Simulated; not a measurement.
# The (100) face of bcc Mo (8-atom slab): surface electronic structure

Wanted: the bands by layer, the work function or ionisation potential, and valence spectra of the (100) face of bcc Mo (8-atom slab).

Program: an electronic-structure code. Level of theory: DFT, PBEsol, plane-wave PAW, default files, scalar-relativistic. Results are calculated unless marked as measured.

## Step 1: Set-up

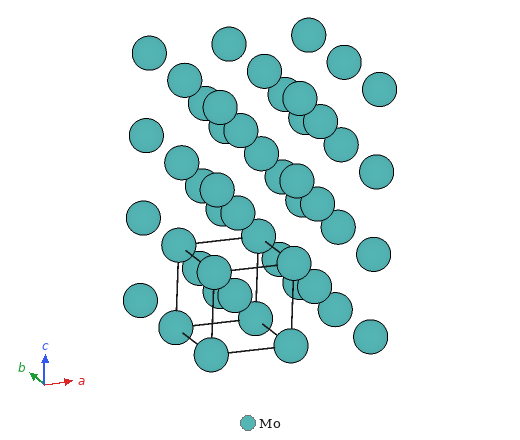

The cell as given, slightly off an axis (molybdenum teal). 2×2×3 cells are drawn. This picture shows the conventional cell, with its axes. Some periodic images of atoms are drawn too.

## Step 2: The crystal that the slab is cut from

The crystal itself, as given and without relaxation, is the reference for what the surface changes.

File input.yaml:

```yaml
crystal:
  lattice:
    - [-1.573415, 1.573415, 1.573415]
    - [1.573415, -1.573415, 1.573415]
    - [1.573415, 1.573415, -1.573415]
  atoms:
    - { symbol: Mo, position: [0.0, 0.0, 0.0] }
kpoints:
  mp_grid: { grid: [10, 10, 10] }
scf:
  occupations: { method: fermi_dirac, width: 0.05 }
  n_extra_bands: 4
hamiltonian:
  xc: pbesol
  pseudopotentials: { kind: paw }
output:
  forces: true
  stress: true
```

On the command line:

```sh
$ dft run input.yaml --threads 8 --pin off --max-ram 23552MiB --backend cpu --events-out ev --progress --plain --runs-dir out
```

Numbers of over 12 decimals in the logs are rounded to 6 here.

What it wrote:

```text
scf.n_extra_bands = 4 over 7 filled bands (N_el = 14.0): the run solves 11 bands
Engine: dft, aarch64-unknown-linux-gnu
Pseudopotentials: kind: paw
Pseudopotential: Mo, paw, valence charge 14, recommended cutoff 420 eV (normal), Mo.paw
Functional definition: PBEsol
  exchange = pbesol_x
  correlation = pbesol_c
Crystal: 1 atoms, lattice volume = 15.581 Å³
Basis set: ecut = 420 eV, 321 PW (Γ), exchange–correlation on 40×40×40 points (8 copies of the dense FFT grid, shifted against one another)
Bands: 11, of which v1, the nominal top of the filled ones, is band 7 counted from 1 (6 counted from 0)
Symmetry: 48 space group operations
Space group: Im-3m (ITA 229), of the structure as read, at distance tolerance 2.5e-5 Å
k-points: 47 of 1000
Non-local potential: Mo, projectors of the file, l = 0: 3, l = 1: 2, l = 2: 2, l = 3: 1
PAW form: soft (Blöchl's): semilocal exchange-correlation on the pseudo side does not see the compensation charge
PAW frozen core: Mo, regenerated for the run's functional, and the local potential with it (the file was generated under x = pbe(κ = 0.804, μ = 0.219515), c = pbe(β = 0.066725))
PAW one-centre angular grid: Mo, 590 points (default); XC on 64 Gauss nodes
Initial density: superposition of atomic densities (neutral atoms: chi_scale 0, normalization atom), corrected by the library's trained network
Initial wavefunctions: pseudopotential atomic-orbital guess
Functional: x = pbesol(κ = 0.804, μ = 0.123457), c = pbesol(β = 0.046)
SCF iter   1: F=—  HF=-4897.455026 eV  |F-HF|=—  |Δ(HF+E_count)|=         —  Δρ=5.73e-3  dr2=2.74e-3  ethr=1.77e-3  ⟨swp⟩=5.0  Hψ=3032  notcnv=0
preconditioner: auto → none  [metal: Δε(μ)=0.009 eV  Ē_g=8.368 eV  σ=0.050 eV  W_gap=0.05  n_scr=0 (ndim 8)  ℏωp=23.0 eV  f_vac=0.000  D(μ)=1.08/eV (n_scr^D=12)]
SCF iter   2: F=—  HF=-4897.454279 eV  |F-HF|=—  |Δ(HF+E_count)|=   7.46e-4  Δρ=2.25e-3  dr2=2.11e-4  ethr=1.96e-5  ⟨swp⟩=2.3  Hψ=1147  notcnv=0  defer=1
SCF iter   3: F=—  HF=-4897.454285 eV  |F-HF|=—  |Δ(HF+E_count)|=   5.54e-6  Δρ=9.24e-4  dr2=3.33e-5  ethr=1.51e-6  ⟨swp⟩=1.5  Hψ=683  notcnv=0  defer=1
SCF iter   4: F=—  HF=-4897.454289 eV  |F-HF|=—  |Δ(HF+E_count)|=   4.35e-6  Δρ=4.92e-5  dr2=1.37e-7  ethr=2.38e-7  ⟨swp⟩=1.0  Hψ=513  notcnv=0  defer=1
iter 5 did not close the SCF: its close was put off for the readings that it lacked (scf_convergence_deferred on its scf_iter line)
SCF iter   5: F=-4897.454289 eV  HF=-4897.454289 eV  |F-HF|=8.65e-10  |Δ(HF+E_count)|=   3.96e-8  Δρ=7.04e-6  dr2=2.54e-9  ethr=9.81e-10  ⟨swp⟩=2.5  Hψ=812  notcnv=0  defer=1
SCF iter   6: F=-4897.454289 eV  HF=-4897.454289 eV  |F-HF|=1.09e-11  |Δ(HF+E_count)|=  6.30e-10  Δρ=1.81e-6  dr2=1.47e-10  ethr=1.81e-11  ⟨swp⟩=1.8  Hψ=1530  notcnv=0
SCF 1 converged in 6 iterations: F = -4897.454289 eV  dr2 = 1.47e-10
  greatest PAW one-centre occupation: 0.999 electrons in one spin orbital (limit 2), on the Mo atom at site 0 (counted from 0), in its partial waves of l = 0
SCF converged after 6 iterations
Free energy (F): -4897.454289 eV
Harris-Foulkes:  -4897.454289 eV  (|F-HF|=1.09e-11)
Internal energy: -4897.445807 eV  (E = F + TS)
E sigma→0 (E₀):  -4897.450048 eV
Entropy (-TS):   -0.008483 eV (-8.483 meV/atom)
Fermi energy:    21.161352 eV
--- Per-component energies (eV) ---
  E_band       = -54.986611
  E_kinetic    = 440.969761
  E_local      = -783.078184  (includes V_loc(G=0)·N_el)
  E_nonlocal   = 144.572505
  E_hartree    = 258.103623
  E_xc         = -182.448522
  E_vxc        = -228.531129  (∫ρ·V_xc dr)
  E_paw        = -3143.795540  (= ΣΔE_a)
  E_vpaw       = -145.127149  (= ΣTr[D̂ρ^β])
  E_aug_tail   = 0.000037  (compensation charges beyond the density's cutoff)
  E_ewald      = -1631.978787
  E_core_change = 0.209299  (= ΣΔE_core)
  E_smearing   = -0.008483  (= −TS)
  E_closure    = 0.000000  (closes the sum)
  Σ components = -4897.454289   (vs F -4897.454289, Δ=0.00e0)
--- Forces (eV/Å), atoms counted from 1 ---
  atom   1  Mo    -0.00000000     0.00000000     0.00000000
  max |Σ_I F_I| component: 3.29e-32 eV/Å
--- Stress (GPa, compression-positive) ---
       -4.886287      -0.000000       0.000000
       -0.000000      -4.886287       0.000000
        0.000000      -0.000000      -4.886287
  P = ⅓ Tr σ = -4.8863 GPa (-48.863 kbar)
```

It took 0.83 s on 8 threads of Arm Neoverse V1, shared host; peak memory 0.27 GiB.

Numbers from this step:

* free energy: -4897.4543 eV
* energy at zero smearing: -4897.4500 eV
* smearing term TS: 0.008483 eV
* Fermi energy: 21.16 eV
* symmetry operations: 48
* pressure: -4.886 GPa

At this lattice the functional leaves a pressure of -4.9 GPa, which narrows the bands against the functional's own equilibrium.

The run ends at a pressure of -4.89 GPa.

## Step 3: Relaxation

System of this step: Mo. The cell holds 8 atoms: 8 Mo. Its edges and angles: a = 3.147 Å, b = 3.147 Å, c = 24.014 Å, α = 90.0°, β = 90.0°, γ = 90.0°. It derives from Mo. How the cell was made: stoichiometric; both faces alike. Regions: L1, 1 atom (1 Mo); L2, 1 atom (1 Mo); L3, 1 atom (1 Mo); mid, 2 atoms (2 Mo); rest, 3 atoms (3 Mo). Vacuum lies along c.

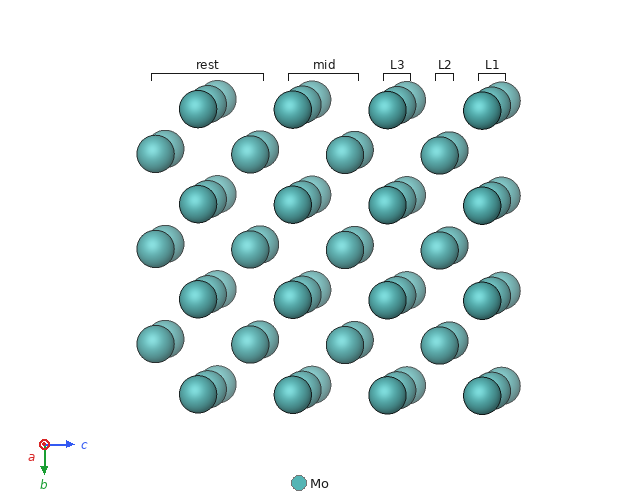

The cell of this step (molybdenum teal). 2×3×1 cells are drawn. Some periodic images of atoms are drawn too.

The cut or typed positions aren't at rest, and spectra shift with geometry, so the relaxation comes first. 2 atoms are held to stand for the bulk.

File input.yaml:

```yaml
crystal:
  lattice:
    - [3.14683, 0.0, 0.0]
    - [0.0, 3.14683, 0.0]
    - [0.0, 0.0, 24.013905]
  atoms:
    - { symbol: Mo, position: [1.0, 1.0, 0.72932349] }
    - { symbol: Mo, position: [0.5, 0.5, 0.663802493] }
    - { symbol: Mo, position: [1.0, 1.0, 0.598281496] }
    - { symbol: Mo, position: [0.5, 0.5, 0.532760499] }
    - { symbol: Mo, position: [1.0, 1.0, 0.467239501] }
    - { symbol: Mo, position: [0.5, 0.5, 0.401718504] }
    - { symbol: Mo, position: [1.0, 1.0, 0.336197507] }
    - { symbol: Mo, position: [0.5, 0.5, 0.27067651] }
kpoints:
  mp_grid: { grid: [10, 10, 1] }
scf:
  occupations: { method: fermi_dirac, width: 0.05 }
  n_extra_bands: 8
hamiltonian:
  xc: pbesol
  pseudopotentials: { kind: paw }
output:
  forces: true
  write_potential: true
  volumetric_format: []
relax:
  f_tol: 0.03
  max_steps: 45
  constraints: [{ sites: [3, 4] }]
```

What it wrote:

```text
[...]
Crystal: 8 atoms, lattice volume = 237.799 Å³
Basis set: ecut = 420 eV, 4697 PW (Γ), exchange–correlation on 48×48×324 points (8 copies of the dense FFT grid, shifted against one another)
Bands: 64, of which v1, the nominal top of the filled ones, is band 56 counted from 1 (55 counted from 0)
Symmetry: 16 space group operations
[...]
k-points: 21 of 100
[...]
SCF iter   1: F=—  HF=-39174.957044 eV  |F-HF|=—  |Δ(HF+E_count)|=         —  Δρ=8.47e-3  dr2=9.81e-1  ethr=1.77e-3  ⟨swp⟩=8.9  Hψ=6370  notcnv=0
[...]
SCF iter   6: F=-39174.915614 eV  HF=-39174.915615 eV  |F-HF|=1.12e-6  |Δ(HF+E_count)|=   1.13e-5  Δρ=3.96e-5  dr2=5.18e-6  ethr=2.01e-8  ⟨swp⟩=13.5  Hψ=14154  notcnv=0
SCF 1 converged in 6 iterations: F = -39174.915614 eV  dr2 = 5.18e-6
  Residual-converged pass: ⟨swp⟩=1.1  Hψ=1430  notcnv=0  max |occ|·‖R‖ = 7.0e-9 eV (tolerance 1.0e-8 eV)  dr2=5.18e-6  dr2_onsite=5.25e-8  max |Δocc| = 1.8e-10
[...]
relax step   1: F+E_penalty+E_count = -39174.91561430 eV  Δ(F+E_penalty+E_count) = +0.000e0 eV  max|allowed force component| = 1.809e0 eV/Å  Δτ_max = 0.0000 Å  (6 SCF iters, dr2 threshold 2.25e-5 eV, accepted)
[...]
iter 1 solved again at ethr=6.06e-4 eV; its pass at ethr=3.10e-3 eV (dr2=6.78e-1 eV) is discarded
SCF iter   1: F=—  HF=-39175.374586 eV  |F-HF|=—  |Δ(HF+E_count)|=         —  Δρ=1.48e-2  dr2=7.60e-1  ethr=6.06e-4  ⟨swp⟩=1.8  Hψ=5173  notcnv=0
eigensolver tolerance schedule calibrated: the retry pair's looser diagonalisation under-reported the residual by θ = 0.11 (0.15/decade); ethr = c·dr2/N_el runs at the constant in force after the calibration composes with the one it found (an armed cap, an earlier calibration), c = 4.4e-2
[...]
SCF iter   2: F=—  HF=-39175.362057 eV  |F-HF|=—  |Δ(HF+E_count)|=   1.25e-2  Δρ=1.06e-2  dr2=7.61e-1  ethr=2.96e-4  ⟨swp⟩=4.3  Hψ=3530  notcnv=0  defer=8
[...]
SCF iter   6: F=-39175.291184 eV  HF=-39175.291191 eV  |F-HF|=7.29e-6  |Δ(HF+E_count)|=   3.39e-5  Δρ=5.92e-5  dr2=1.85e-5  ethr=3.48e-8  ⟨swp⟩=14.4  Hψ=14479  notcnv=0
SCF 2 converged in 6 iterations: F = -39175.291184 eV  dr2 = 1.85e-5
relax step   2: F+E_penalty+E_count = -39175.29118372 eV  Δ(F+E_penalty+E_count) = -3.756e-1 eV  max|allowed force component| = 6.525e-1 eV/Å  Δτ_max = 0.1924 Å  (6 SCF iters, dr2 threshold 1.00e-4 eV, accepted)
SCF iter   1: F=—  HF=-39175.702289 eV  |F-HF|=—  |Δ(HF+E_count)|=         —  Δρ=2.61e-2  dr2=1.26e1  ethr=3.10e-3  ⟨swp⟩=6.0  Hψ=3600  notcnv=0
[...]
SCF iter   7: F=-39175.317202 eV  HF=-39175.317204 eV  |F-HF|=1.90e-6  |Δ(HF+E_count)|=   1.81e-6  Δρ=3.96e-5  dr2=7.44e-6  ethr=2.38e-8  ⟨swp⟩=12.4  Hψ=13724  notcnv=0
SCF 3 converged in 7 iterations: F = -39175.317202 eV  dr2 = 7.44e-6
relax step   3: F+E_penalty+E_count = -39175.31720244 eV  Δ(F+E_penalty+E_count) = -2.602e-2 eV  max|allowed force component| = 5.368e-1 eV/Å  Δτ_max = 0.1664 Å  (7 SCF iters, dr2 threshold 2.66e-5 eV, accepted)
[...]
relax step   4: F+E_penalty+E_count = -39175.37764972 eV  Δ(F+E_penalty+E_count) = -6.045e-2 eV  max|allowed force component| = 5.231e-2 eV/Å  Δτ_max = 0.0851 Å  (7 SCF iters, dr2 threshold 3.75e-5 eV, accepted)
SCF iter   1: F=—  HF=-39175.377582 eV  |F-HF|=—  |Δ(HF+E_count)|=         —  Δρ=3.19e-4  dr2=6.43e-4  ethr=1.66e-5  ⟨swp⟩=1.6  Hψ=1765  notcnv=0  defer=7
[...]
SCF iter   6: F=-39175.377904 eV  HF=-39175.377904 eV  |F-HF|=2.31e-8  |Δ(HF+E_count)|=   7.19e-8  Δρ=2.33e-6  dr2=3.54e-8  ethr=8.93e-11  ⟨swp⟩=10.1  Hψ=11109  notcnv=0
SCF 5 converged in 6 iterations: F = -39175.377904 eV  dr2 = 3.54e-8
relax step   5: F+E_penalty+E_count = -39175.37790395 eV  Δ(F+E_penalty+E_count) = -2.542e-4 eV  max|allowed force component| = 1.786e-2 eV/Å  Δτ_max = 0.0022 Å  (6 SCF iters, accepted)
NSCF: frozen V_eff on 21 k-points
the band table was solved once a step of the walk had ended and its energy, with any forces and stress, was formed, with the checks that follow a solve (6148 applications of the Hamiltonian). They found nothing against the state; the energy, forces and stress were not computed again (output.eigenvalues in the input reference)
WARN: The output density's exchange-correlation potential varies sharply where the density is thin. Do not read a vacuum level from v_tot or v_xc, or from such a field of the output density. On a cell that repeats whose density bears no net charge and no dipole along the vacuum's axis use v_es (v_loc + v_h of the components); under efield.dipole_correction with no amplitude use v_es + v_field, which holds any externa [...]
SCF converged after 6 iterations
Free energy (F): -39175.377904 eV
[...]
Internal energy: -39175.307619 eV  (E = F + TS)
E sigma→0 (E₀):  -39175.342761 eV
Entropy (-TS):   -0.070285 eV (-8.786 meV/atom)
Fermi energy:    9.118965 eV
[...]
--- Forces (eV/Å), atoms counted from 1 ---
  atom   1  Mo    -0.00000000     0.00000000    -0.00159452
  atom   2  Mo     0.00000000     0.00000000     0.01125115
  atom   3  Mo     0.00000000     0.00000000    -0.01785974
  atom   4  Mo     0.00000000     0.00000000     0.26777382
  atom   5  Mo     0.00000000     0.00000000    -0.26777382
  atom   6  Mo     0.00000000     0.00000000     0.01785974
  atom   7  Mo     0.00000000     0.00000000    -0.01125115
  atom   8  Mo    -0.00000000     0.00000000     0.00159452
  max |Σ_I F_I| component: 3.90e-18 eV/Å
--- Band table (eV; the first three rows and the last of 21) ---
  k-point 0: bands = [... 52 lower, 8.2900, 8.6378, 8.7354, 8.7354, 9.1146, 9.1316, 9.1391, 9.3032, ... 4 higher]
  k-point 1: bands = [... 52 lower, 8.4553, 8.7119, 8.7229, 8.9137, 9.0592, 9.0698, 9.3063, 9.4352, ... 4 higher]
  k-point 2: bands = [... 52 lower, 8.3636, 8.5029, 8.5857, 9.0080, 9.1078, 9.6438, 9.7926, 9.9153, ... 4 higher]
  k-point 20: bands = [... 52 lower, 9.5025, 9.5025, 10.5905, 10.5905, 11.0298, 11.0298, 11.3273, 11.3273, ... 4 higher]
--- Relaxed structure (5 steps of the walk, 5 accepted, 0 SCFs on fresh bases) ---
  F+E_penalty+E_count = -39175.37790395 eV   max|allowed force component| = 1.786e-2 eV/Å
  atoms:
    - { symbol: Mo, position: [1.0, 1.0, 0.719544] }
    - { symbol: Mo, position: [0.5, 0.5, 0.663601] }
    - { symbol: Mo, position: [1.0, 1.0, 0.595767] }
    - { symbol: Mo, position: [0.5, 0.5, 0.532760] }
    - { symbol: Mo, position: [1.0, 1.0, 0.467240] }
    - { symbol: Mo, position: [0.5, 0.5, 0.404233] }
    - { symbol: Mo, position: [1.0, 1.0, 0.336399] }
    - { symbol: Mo, position: [0.5, 0.5, 0.280456] }
```

The job ended after 13 s (8 threads; peak memory 1 GiB; 1.7 min of CPU time).

Relaxation path:

| step | energy less that of the first step (eV) | largest force component (eV/Å) |
| --- | --- | --- |
| 1 | 0.0000 | 1.8093 |
| 2 | -0.3756 | 0.6525 |
| 3 | -0.4016 | 0.5368 |
| 4 | -0.4620 | 0.0523 |
| 5 | -0.4623 | 0.0179 |

Forces are held to the 16 operations that the run works with; a distortion that breaks them can't arise in this run.

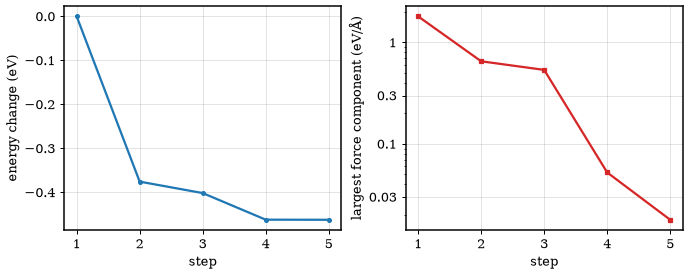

Energy and largest force along the relaxation.

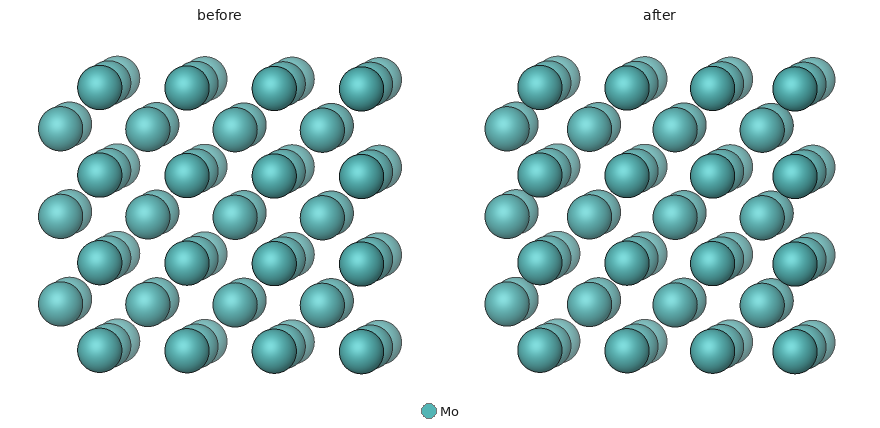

The structure before and after the relaxation, drawn at the same scale.

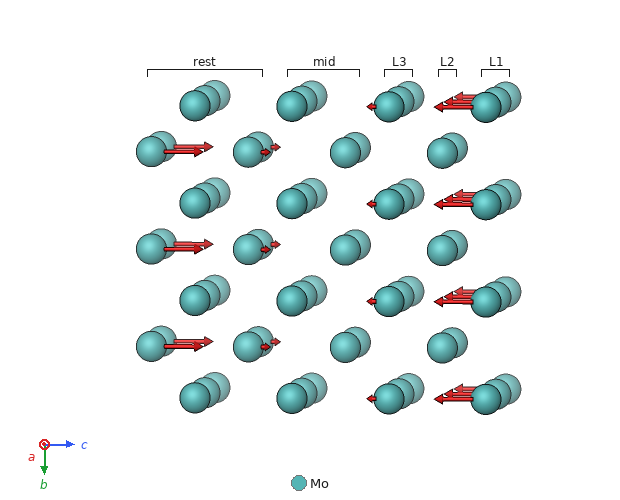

Displacements in the relaxation, exaggerated; the longest in the cell stands for 0.23 Å. 2×3×1 cells are drawn. Some periodic images of atoms are drawn too.

The atoms that moved most (Å):

| atom | dx | dy | dz | length |
| --- | --- | --- | --- | --- |
| Mo1 | 0.000 | 0.000 | -0.235 | 0.235 |
| Mo8 | 0.000 | 0.000 | 0.235 | 0.235 |
| Mo3 | 0.000 | 0.000 | -0.060 | 0.060 |
| Mo6 | 0.000 | 0.000 | 0.060 | 0.060 |

The relaxed structure:

```cif
data_structure
_symmetry_space_group_name_H-M 'P 1'
_symmetry_Int_Tables_number 1
_cell_length_a 3.1468
_cell_length_b 3.1468
_cell_length_c 24.0139
_cell_angle_alpha 90.000
_cell_angle_beta 90.000
_cell_angle_gamma 90.000
_cell_volume 237.80
loop_
_atom_site_label
_atom_site_type_symbol
_atom_site_fract_x
_atom_site_fract_y
_atom_site_fract_z
_atom_site_occupancy
Mo1 Mo 0.00000 0.00000 0.71954 1
Mo2 Mo 0.50000 0.50000 0.66360 1
Mo3 Mo 0.00000 0.00000 0.59577 1
Mo4 Mo 0.50000 0.50000 0.53276 1
Mo5 Mo 0.00000 0.00000 0.46724 1
Mo6 Mo 0.50000 0.50000 0.40423 1
Mo7 Mo 0.00000 0.00000 0.33640 1
Mo8 Mo 0.50000 0.50000 0.28046 1
```

Numbers from this step:

```yaml
free_energy: -39175.3779 eV
energy_at_zero_smearing: -39175.3428 eV
smearing_term_ts: 0.07029 eV
fermi_energy: 9.119 eV
symmetry_operations: 16
work_function_upper_face: 3.946 eV
work_function_lower_face: 3.946 eV
```

The relaxation ends 58 meV an atom lower, with a largest force component of 0.018 eV/Å on the free atoms.

(Part 1 of 3 ends here.)

[Logs are printed without paths, hosts, clocks, repeated set-up lines and the standing remarks that a program may print on its own settings, such as how far it seeks lower states.]

[Hosts, paths, dates, database ids (printed as entryN), source tags and the programs' standing remarks are cut or masked in the printed files.]

[Maps of the electrostatic potential energy from the program leave out the sawtooth potential of an applied field or a dipole correction, so their vacuum need not be flat; work functions include it.]
